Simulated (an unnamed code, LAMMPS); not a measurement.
**Charge trapping in glassy 58SiO2-12Al2O3-15Na2O-15K2O (mol %) (84 atoms)**

Aim: add and remove one electron in glassy 58SiO2-12Al2O3-15Na2O-15K2O (mol %) (84 atoms), with atoms held and relaxed, and read trapping energy and localisation.

Main program and level: unnamed code; Kohn-Sham DFT, PBE, PAW (set soft_2), plane waves.

### 1. The structure

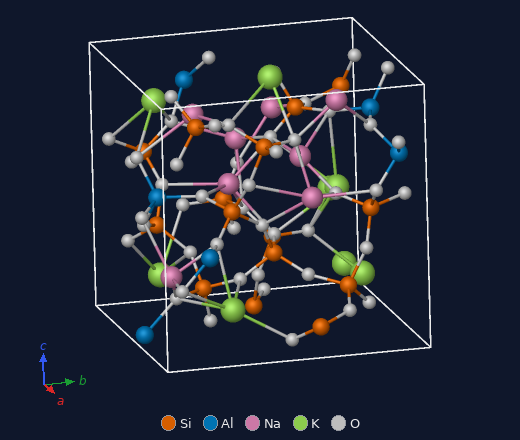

Start, viewed slightly off an axis; silicon orange, aluminium blue, sodium pink, potassium green, oxygen light grey. Bonds to atoms that aren't drawn are left out. Some periodic images of atoms are drawn too.

The cell holds 84 atoms: 15 Si, 6 Al, 8 Na, 8 K and 47 O. Cell: a = 10.534 Å, b = 10.534 Å, c = 10.534 Å, α = 90.0°, β = 90.0°, γ = 90.0°. 84 atoms (15 Si, 6 Al, 8 Na, 8 K, 47 O) placed at random at 2.53 g/cm³, melted at 4000 K for 10 ps at fixed volume with the Morse and Coulomb pair potential with partial charges (Pedone, Malavasi, Menziani, Cormack and Segre, J. Phys. Chem. B 110, 11780 (2006)). Quenched from 4000 K to 300 K at 30 K/ps and fixed volume, held 10 ps at zero pressure.

Limits known from the start: The quench rate of 30 K/ps is many orders above laboratory rates, so the cell is likely richer in defects and strain than a real sample. The network of bonds at the start is that of the classical potential that made the cell, and needn't be the one that DFT or experiment would give. Sampling is at Γ alone, for a cell whose shortest periodic width is 11 Å.

### 2. Single point at the start

The forces at the start show how far the geometry lies from a minimum of this functional.

Contents of input.yaml:

```yaml
crystal:
  lattice:
    - [10.53397, 0.0, 0.0]
    - [0.0, 10.53397, 0.0]
    - [0.0, 0.0, 10.53397]
  atoms:
    - { symbol: Si, position: [0.74929, 0.85349, 0.48258] }
    - { symbol: Si, position: [0.60174, 0.52035, 0.30415] }
    - { symbol: Si, position: [0.14741, 0.91141, 0.78771] }
    - { symbol: Si, position: [0.16019, 0.15241, 0.61261] }
    - { symbol: Si, position: [0.33345, 0.68705, 0.77446] }
    - { symbol: Si, position: [0.96903, 0.59374, 0.10905] }
    - { symbol: Si, position: [0.23088, 0.53775, 0.00721] }
    - { symbol: Si, position: [0.33407, 0.14925, 0.37701] }
    - { symbol: Si, position: [0.31704, 0.59193, 0.28812] }
    - { symbol: Si, position: [0.76316, 0.75684, 0.20065] }
    - { symbol: Si, position: [0.0659, 0.47628, 0.3771] }
    - { symbol: Si, position: [0.72198, 0.33272, 0.50804] }
    - { symbol: Si, position: [0.84556, 0.16986, 0.8756] }
    - { symbol: Si, position: [0.82757, 0.43285, 0.77115] }
    - { symbol: Si, position: [0.50122, 0.27614, 0.16762] }
    - { symbol: Al, position: [0.08295, 0.33373, 0.84792] }
    - { symbol: Al, position: [0.84484, 0.93945, 0.7063] }
    - { symbol: Al, position: [0.54824, 0.91459, 0.80569] }
    - { symbol: Al, position: [0.95837, 0.1821, 0.40605] }
    - { symbol: Al, position: [0.64831, 0.0096, 0.052] }
    - { symbol: Al, position: [0.56535, 0.09242, 0.54602] }
    - { symbol: Na, position: [0.17767, 0.49832, 0.63375] }
    - { symbol: Na, position: [0.56141, 0.2358, 0.84607] }
    - { symbol: Na, position: [0.01328, 0.68281, 0.69231] }
    - { symbol: Na, position: [0.74712, 0.09003, 0.28976] }
    - { symbol: Na, position: [0.57463, 0.63649, 0.65395] }
    - { symbol: Na, position: [0.41376, 0.40546, 0.52979] }
    - { symbol: Na, position: [0.80812, 0.61604, 0.55693] }
    - { symbol: Na, position: [0.79768, 0.71992, 0.91564] }
    - { symbol: K, position: [0.1207, 0.21506, 0.12755] }
    - { symbol: K, position: [0.42335, 0.81289, 0.48279] }
    - { symbol: K, position: [0.59349, 0.5246, 0.96948] }
    - { symbol: K, position: [0.83781, 0.29609, 0.16781] }
    - { symbol: K, position: [0.32798, 0.92772, 0.11949] }
    - { symbol: K, position: [0.02426, 0.94051, 0.07788] }
    - { symbol: K, position: [0.33691, 0.14919, 0.85079] }
    - { symbol: K, position: [0.08041, 0.878, 0.3844] }
    - { symbol: O, position: [0.36143, 0.58201, 0.67786] }
    - { symbol: O, position: [0.65049, 0.74755, 0.52189] }
    - { symbol: O, position: [0.59539, 0.25488, 0.54268] }
    - { symbol: O, position: [0.44448, 0.7859, 0.77818] }
    - { symbol: O, position: [0.86925, 0.84319, 0.57877] }
    - { symbol: O, position: [0.04539, 0.32689, 0.36401] }
    - { symbol: O, position: [0.83479, 0.09727, 0.73876] }
    - { symbol: O, position: [0.20346, 0.95164, 0.91328] }
    - { symbol: O, position: [0.01012, 0.54659, 0.49324] }
    - { symbol: O, position: [0.53707, 0.98753, 0.94699] }
    - { symbol: O, position: [0.69703, 0.85193, 0.1086] }
    - { symbol: O, position: [0.68255, 0.62755, 0.23248] }
    - { symbol: O, position: [0.31112, 0.61654, 0.90705] }
    - { symbol: O, position: [0.15539, 0.26182, 0.71587] }
    - { symbol: O, position: [0.98446, 0.20613, 0.9144] }
    - { symbol: O, position: [0.70428, 0.87144, 0.7842] }
    - { symbol: O, position: [0.00935, 0.52924, 0.24751] }
    - { symbol: O, position: [0.66073, 0.46267, 0.42943] }
    - { symbol: O, position: [0.77496, 0.82588, 0.33811] }
    - { symbol: O, position: [0.45922, 0.06687, 0.41579] }
    - { symbol: O, position: [0.22132, 0.50914, 0.3799] }
    - { symbol: O, position: [0.46477, 0.55905, 0.33769] }
    - { symbol: O, position: [0.45256, 0.31271, 0.02849] }
    - { symbol: O, position: [0.80713, 0.25023, 0.41369] }
    - { symbol: O, position: [0.09444, 0.61393, 0.02818] }
    - { symbol: O, position: [0.03064, 0.14114, 0.54102] }
    - { symbol: O, position: [0.38699, 0.26019, 0.27661] }
    - { symbol: O, position: [0.19625, 0.76037, 0.74625] }
    - { symbol: O, position: [0.77139, 0.31483, 0.85163] }
    - { symbol: O, position: [0.27125, 0.19024, 0.51085] }
    - { symbol: O, position: [0.87151, 0.50966, 0.0435] }
    - { symbol: O, position: [0.58781, 0.39366, 0.21275] }
    - { symbol: O, position: [0.59061, 0.14884, 0.1628] }
    - { symbol: O, position: [0.97507, 0.43924, 0.79063] }
    - { symbol: O, position: [0.99583, 0.89886, 0.78851] }
    - { symbol: O, position: [0.94076, 0.07797, 0.2837] }
    - { symbol: O, position: [0.69531, 0.99762, 0.5098] }
    - { symbol: O, position: [0.51167, 0.03265, 0.68933] }
    - { symbol: O, position: [0.23763, 0.06453, 0.30135] }
    - { symbol: O, position: [0.29956, 0.53883, 0.14217] }
    - { symbol: O, position: [0.9005, 0.72364, 0.14258] }
    - { symbol: O, position: [0.79954, 0.37911, 0.62472] }
    - { symbol: O, position: [0.77378, 0.09902, 0.98106] }
    - { symbol: O, position: [0.76315, 0.56606, 0.76969] }
    - { symbol: O, position: [0.18619, 0.40238, 0.95212] }
    - { symbol: O, position: [0.18438, 0.01603, 0.67904] }
    - { symbol: O, position: [0.28689, 0.7363, 0.28885] }
kpoints:
  mp_grid: { grid: [1, 1, 1] }
hamiltonian:
  xc: pbe
scf:
  occupations: { method: fixed }
output:
  forces: true
```

Run with:

```bash
> dft run input.yaml --threads 4 --pin off --max-ram 8192MiB --backend cpu --events-out ev --progress --plain --runs-dir out
```

Numbers of over 12 decimals in the logs are rounded to 6 here.

Log:

```text
Engine: dft, x86_64-unknown-linux-gnu
Pseudopotentials: kind: paw
Pseudopotential: Si, paw, valence charge 4, recommended cutoff 420 eV (normal), Si.paw
Pseudopotential: Al, paw, valence charge 3, recommended cutoff 420 eV (normal), Al.paw
Pseudopotential: Na, paw, valence charge 9, recommended cutoff 420 eV (normal), Na.paw
Pseudopotential: K, paw, valence charge 9, recommended cutoff 420 eV (normal), K.paw
Pseudopotential: O, paw, valence charge 6, recommended cutoff 420 eV (normal), O.paw
[... 5 lines on functional and potentials left out ...]
Crystal: 84 atoms, lattice volume = 1168.897 Å³
Basis set: ecut = 420 eV, 22887 PW (Γ), exchange–correlation on 144×144×144 points (8 copies of the dense FFT grid, shifted against one another)
Bands: 336, of which v1, the nominal top of the filled ones, is band 252 counted from 1 (251 counted from 0)
Symmetry: 1 space group operations
Space group: P1 (ITA 1), of the structure as read, at distance tolerance 1.1e-4 Å
k-points: 1
[... 11 lines on functional and potentials left out ...]
Initial density: superposition of atomic densities (neutral atoms: chi_scale 0, normalization atom), corrected by the library's trained network
Initial wavefunctions: pseudopotential atomic-orbital guess
Functional: x = pbe(κ = 0.804, μ = 0.219515), c = pbe(β = 0.066725)
SCF iter   1: F=—  HF=-63713.275112 eV  |F-HF|=—  |Δ(HF+E_count)|=         —  Δρ=1.95e-3  dr2=6.79e-2  ethr=1.77e-3  ⟨swp⟩=6.0  Hψ=1079  notcnv=0  defer=82
preconditioner: auto → Resta (q_TF=auto, 2.371 Å⁻¹)  ε∞=2.8  [insulator: Δε(μ)=3.030 eV  Ē_g=17.365 eV  n_scr=250 (ndim 8)  ℏωp=23.6 eV  f_vac=0.114  ε∞_Penn≈2.8]
SCF iter   2: F=—  HF=-63713.286807 eV  |F-HF|=—  |Δ(HF+E_count)|=   1.17e-2  Δρ=1.11e-3  dr2=1.67e-2  ethr=1.35e-5  ⟨swp⟩=2.0  Hψ=517  notcnv=0  defer=82
SCF iter   3: F=—  HF=-63713.288441 eV  |F-HF|=—  |Δ(HF+E_count)|=   1.63e-3  Δρ=4.84e-4  dr2=5.12e-3  ethr=3.32e-6  ⟨swp⟩=2.0  Hψ=429  notcnv=0  defer=74
automatic band count: iteration 3 solves 328 bands in place of 336: the levels show a gap, and the empty bands left out lie too high to hold charge; the band table lists the bands solved (type scf.n_extra_bands for more)
SCF iter   4: F=—  HF=-63713.288905 eV  |F-HF|=—  |Δ(HF+E_count)|=   4.64e-4  Δρ=1.99e-4  dr2=4.93e-4  ethr=1.01e-6  ⟨swp⟩=2.0  Hψ=428  notcnv=0  defer=74
SCF iter   5: F=—  HF=-63713.288988 eV  |F-HF|=—  |Δ(HF+E_count)|=   8.38e-5  Δρ=9.17e-5  dr2=1.01e-4  ethr=9.79e-8  ⟨swp⟩=2.0  Hψ=444  notcnv=0  defer=74
SCF iter   6: F=—  HF=-63713.289062 eV  |F-HF|=—  |Δ(HF+E_count)|=   7.37e-5  Δρ=4.76e-5  dr2=2.32e-5  ethr=2.01e-8  ⟨swp⟩=2.0  Hψ=444  notcnv=0  defer=74
SCF iter   7: F=—  HF=-63713.290278 eV  |F-HF|=—  |Δ(HF+E_count)|=   1.22e-3  Δρ=1.31e-5  dr2=2.21e-6  ethr=4.60e-9  ⟨swp⟩=2.0  Hψ=577  notcnv=0  defer=73
SCF iter   8: F=—  HF=-63713.290280 eV  |F-HF|=—  |Δ(HF+E_count)|=   2.49e-6  Δρ=1.02e-5  dr2=1.04e-6  ethr=4.39e-10  ⟨swp⟩=2.0  Hψ=488  notcnv=0  defer=73
SCF iter   9: F=-63713.290280 eV  HF=-63713.290280 eV  |F-HF|=4.55e-8  |Δ(HF+E_count)|=   1.76e-7  Δρ=2.12e-6  dr2=5.70e-8  ethr=1.98e-11  ⟨swp⟩=3.0  Hψ=1259  notcnv=0
SCF 1 converged in 9 iterations: F = -63713.290280 eV  dr2 = 5.70e-8
  greatest PAW one-centre occupation: 0.999 electrons in one spin orbital (limit 2), on the Na atom at site 24 (counted from 0), in its partial waves of l = 0
SCF converged after 9 iterations
Free energy (F): -63713.290280 eV
Harris-Foulkes:  -63713.290280 eV  (|F-HF|=4.55e-8)
Internal energy: -63713.290280 eV  (E = F + TS)
E sigma→0 (E₀):  -63713.290280 eV
Fermi energy:    4.535579 eV
--- Per-component energies (eV) ---
  E_band       = -3492.733374
  E_kinetic    = 12262.794147
  E_local      = -37488.935070  (includes V_loc(G=0)·N_el)
  E_nonlocal   = 3718.311656
  E_hartree    = 13731.605849
  E_xc         = -5996.524998
  E_vxc        = -7110.608473  (∫ρ·V_xc dr)
  E_paw        = -26331.146564  (= ΣΔE_a)
  E_vpaw       = -2337.626241  (= ΣTr[D̂ρ^β])
  E_aug_tail   = 0.119614  (compensation charges beyond the density's cutoff)
  E_ewald      = -23609.514913
  E_smearing   = -0.000000  (= −TS)
  E_closure    = -0.000000  (closes the sum)
  Σ components = -63713.290280   (vs F -63713.290280, Δ=0.00e0)
--- Forces (eV/Å), atoms counted from 1 ---
  atom   1  Si    -2.64667560     1.26517175     2.29509912
  atom   2  Si     1.50595827    -2.19096889    -1.50876039
  atom   3  Si    -1.15638442    -1.18962908    -2.28048105
  atom   4  Si    -0.64773919    -0.57399773    -1.25470148
  atom   5  Si    -1.48913457     1.84923836     0.85460869
  atom   6  Si     1.50946398    -3.18869107     2.34607278
  atom   7  Si    -1.68933264     0.30717078     0.86681606
  atom   8  Si     1.03221605    -1.95064569    -1.82662780
  atom   9  Si    -0.96919421    -0.43113064    -0.56963194
  atom  10  Si    -0.39707389    -0.33528046     2.96219306
  atom  11  Si     0.55494097    -0.88938024    -0.64501071
  atom  12  Si    -0.69119324    -0.21853923    -2.01501160
  atom  13  Si    -0.66617131     0.97771409    -4.31974536
  atom  14  Si    -0.42783421    -1.12727841    -1.33259135
[...]
atom  83  O      1.18528149    -0.51260442    -0.56544891
  atom  84  O     -0.00755961     1.55631561     0.32946959
  max |Σ_I F_I| component: 7.84e-5 eV/Å
```

It took 14 s on 4 threads of AMD EPYC 7R43, shared host; peak memory 1.3 GiB; 51 s of CPU time.

The column dr2 measures how far the density is from self-consistency, as an energy; F and HF (Harris–Foulkes) agree once it is small.

The r.m.s. force at the start is 1.3 eV/Å.

### 3. Relaxation

The atoms are relaxed in the fixed cell, aiming at the force tolerance of the input.

Contents of input.yaml:

```yaml
crystal:
  lattice:
    - [10.53397, 0.0, 0.0]
    - [0.0, 10.53397, 0.0]
    - [0.0, 0.0, 10.53397]
  atoms:
    [... the 84 atom lines of step 2 ...]
kpoints:
  mp_grid: { grid: [1, 1, 1] }
hamiltonian:
  xc: pbe
scf:
  occupations: { method: fixed }
output:
  forces: true
relax:
  f_tol: 0.05
  max_steps: 120
```

Log:

```text
[...]
Crystal: 84 atoms, lattice volume = 1168.897 Å³
Basis set: ecut = 420 eV, 22887 PW (Γ), exchange–correlation on 144×144×144 points (8 copies of the dense FFT grid, shifted against one another)
Bands: 336, of which v1, the nominal top of the filled ones, is band 252 counted from 1 (251 counted from 0)
Symmetry: 1 space group operations
[...]
k-points: 1
[...]
SCF iter   1: F=—  HF=-63713.275108 eV  |F-HF|=—  |Δ(HF+E_count)|=         —  Δρ=1.95e-3  dr2=6.79e-2  ethr=1.77e-3  ⟨swp⟩=6.0  Hψ=1079  notcnv=0  defer=82
[...]
SCF iter   6: F=-63713.290268 eV  HF=-63713.290273 eV  |F-HF|=5.01e-6  |Δ(HF+E_count)|=   5.08e-5  Δρ=4.78e-5  dr2=2.34e-5  ethr=1.24e-8  ⟨swp⟩=2.0  Hψ=1027  notcnv=0
SCF 1 converged in 6 iterations: F = -63713.290268 eV  dr2 = 2.34e-5
[...]
relax step   1: F+E_penalty+E_count = -63713.29026805 eV  Δ(F+E_penalty+E_count) = +0.000e0 eV  max|allowed force component| = 4.320e0 eV/Å  Δτ_max = 0.0000 Å  (6 SCF iters, dr2 threshold 6.25e-5 eV, accepted)
[... from here on, the SCF cycles and remarks between the steps are left out ...]
relax step   2: F+E_penalty+E_count = -63717.16839785 eV  Δ(F+E_penalty+E_count) = -3.878e0 eV  max|allowed force component| = 2.759e0 eV/Å  Δτ_max = 0.1950 Å  (6 SCF iters, dr2 threshold 1.00e-4 eV, accepted)
relax step   3: F+E_penalty+E_count = -63720.25919732 eV  Δ(F+E_penalty+E_count) = -3.091e0 eV  max|allowed force component| = 9.351e-1 eV/Å  Δτ_max = 0.1935 Å  (7 SCF iters, dr2 threshold 1.00e-4 eV, accepted)
relax step   4: F+E_penalty+E_count = -63720.86254998 eV  Δ(F+E_penalty+E_count) = -6.034e-1 eV  max|allowed force component| = 5.516e-1 eV/Å  Δτ_max = 0.1960 Å  (7 SCF iters, dr2 threshold 1.00e-4 eV, accepted)
relax step   5: F+E_penalty+E_count = -63721.07582165 eV  Δ(F+E_penalty+E_count) = -2.133e-1 eV  max|allowed force component| = 4.089e-1 eV/Å  Δτ_max = 0.2000 Å  (7 SCF iters, dr2 threshold 3.50e-5 eV, accepted)
relax step   6: F+E_penalty+E_count = -63721.19576059 eV  Δ(F+E_penalty+E_count) = -1.199e-1 eV  max|allowed force component| = 2.605e-1 eV/Å  Δτ_max = 0.1370 Å  (7 SCF iters, dr2 threshold 5.82e-5 eV, accepted)
relax step   7: F+E_penalty+E_count = -63721.19224417 eV  Δ(F+E_penalty+E_count) = +3.516e-3 eV  max|allowed force component| = 1.096e0 eV/Å  Δτ_max = 0.2000 Å  (7 SCF iters, dr2 threshold 2.75e-5 eV, rejected (line search))
relax step   8: F+E_penalty+E_count = -63721.29619427 eV  Δ(F+E_penalty+E_count) = -1.004e-1 eV  max|allowed force component| = 1.416e-1 eV/Å  Δτ_max = 0.1000 Å  (9 SCF iters, accepted)
relax step   9: F+E_penalty+E_count = -63721.34788472 eV  Δ(F+E_penalty+E_count) = -5.169e-2 eV  max|allowed force component| = 7.402e-2 eV/Å  Δτ_max = 0.1000 Å  (7 SCF iters, dr2 threshold 5.92e-6 eV, accepted)
relax step  10: F+E_penalty+E_count = -63721.36787550 eV  Δ(F+E_penalty+E_count) = -1.999e-2 eV  max|allowed force component| = 1.644e-1 eV/Å  Δτ_max = 0.1454 Å  (9 SCF iters, accepted)
relax step  11: F+E_penalty+E_count = -63721.37530906 eV  Δ(F+E_penalty+E_count) = -7.434e-3 eV  max|allowed force component| = 1.215e-1 eV/Å  Δτ_max = 0.0528 Å  (6 SCF iters, dr2 threshold 7.39e-6 eV, accepted)
relax step  12: F+E_penalty+E_count = -63721.38440468 eV  Δ(F+E_penalty+E_count) = -9.096e-3 eV  max|allowed force component| = 1.941e-1 eV/Å  Δτ_max = 0.2000 Å  (7 SCF iters, dr2 threshold 8.06e-6 eV, accepted)
relax step  13: F+E_penalty+E_count = -63721.41895770 eV  Δ(F+E_penalty+E_count) = -3.455e-2 eV  max|allowed force component| = 1.246e-1 eV/Å  Δτ_max = 0.0676 Å  (6 SCF iters, dr2 threshold 2.06e-5 eV, accepted)
relax step  14: F+E_penalty+E_count = -63721.37909655 eV  Δ(F+E_penalty+E_count) = +3.986e-2 eV  max|allowed force component| = 2.323e-1 eV/Å  Δτ_max = 0.1053 Å  (7 SCF iters, dr2 threshold 6.39e-6 eV, rejected (line search))
relax step  15: F+E_penalty+E_count = -63721.43407276 eV  Δ(F+E_penalty+E_count) = -1.512e-2 eV  max|allowed force component| = 5.898e-2 eV/Å  Δτ_max = 0.0510 Å  (9 SCF iters, accepted)
relax step  16: F+E_penalty+E_count = -63721.44884282 eV  Δ(F+E_penalty+E_count) = -1.477e-2 eV  max|allowed force component| = 5.346e-2 eV/Å  Δτ_max = 0.1000 Å  (9 SCF iters, accepted)
relax step  17: F+E_penalty+E_count = -63721.44904460 eV  Δ(F+E_penalty+E_count) = -2.018e-4 eV  max|allowed force component| = 1.105e-1 eV/Å  Δτ_max = 0.0716 Å  (9 SCF iters, accepted)
relax step  18: F+E_penalty+E_count = -63721.43130680 eV  Δ(F+E_penalty+E_count) = +1.774e-2 eV  max|allowed force component| = 2.491e-1 eV/Å  Δτ_max = 0.0691 Å  (6 SCF iters, dr2 threshold 1.00e-5 eV, rejected (line search))
relax step  19: F+E_penalty+E_count = -63721.45322418 eV  Δ(F+E_penalty+E_count) = -4.180e-3 eV  max|allowed force component| = 2.610e-2 eV/Å  Δτ_max = 0.0335 Å  (9 SCF iters, accepted)
SCF converged after 9 iterations
Free energy (F): -63721.453224 eV
[...]
Internal energy: -63721.453224 eV  (E = F + TS)
E sigma→0 (E₀):  -63721.453224 eV
Fermi energy:    4.601033 eV
[...]
--- Forces (eV/Å), atoms counted from 1 ---
  atom   1  Si     0.00559563    -0.00230004     0.00059331
  atom   2  Si    -0.00536965     0.01163379    -0.01719665
  atom   3  Si    -0.01903460     0.01085007     0.00443737
  atom   4  Si    -0.01900611    -0.00830608    -0.01180713
  atom   5  Si     0.00188140    -0.00368091    -0.00830112
  atom   6  Si    -0.01079462     0.00212893     0.00985098
  atom   7  Si    -0.00347128     0.00872909    -0.00311158
  atom   8  Si    -0.01291739     0.00465976    -0.00040544
  atom   9  Si     0.01046474    -0.00725148     0.00788275
  atom  10  Si    -0.00035232     0.00360996    -0.00678112
  atom  11  Si    -0.02001367    -0.01887207    -0.01910291
  atom  12  Si     0.00939388    -0.01351179    -0.00060179
  atom  13  Si     0.00832280     0.00485983     0.01680248
  atom  14  Si     0.00853261    -0.00957221    -0.00891541
[...]
atom  83  O      0.00114696    -0.01172854     0.00766815
  atom  84  O     -0.00850109     0.00546007    -0.00264445
  max |Σ_I F_I| component: 4.19e-5 eV/Å
--- Relaxed structure (19 steps of the walk, 16 accepted, 0 SCFs on fresh bases) ---
  F+E_penalty+E_count = -63721.45322418 eV   max|allowed force component| = 2.610e-2 eV/Å
  atoms:
    - { symbol: Si, position: [0.745396, 0.845769, 0.496421] }
    - { symbol: Si, position: [0.595695, 0.517691, 0.294574] }
    - { symbol: Si, position: [0.149858, 0.908026, 0.787156] }
    - { symbol: Si, position: [0.157097, 0.158994, 0.604813] }
[...]
- { symbol: O, position: [0.271895, 0.739861, 0.289572] }
```

It took 3.3 min on 4 threads; peak memory 1.3 GiB.

The relaxation converged after 19 steps, 8.16 eV below its start, with a largest force component of 0.026 eV/Å.

(Continued in part 2 of 4.)

[Logs are printed without paths, hosts, clocks, repeated set-up lines and the standing remarks that a program may print on its own settings, such as how far it seeks lower states.]

[Hosts, paths, dates, database ids (printed as entryN), source tags and the programs' standing remarks are cut or masked in the printed files.]
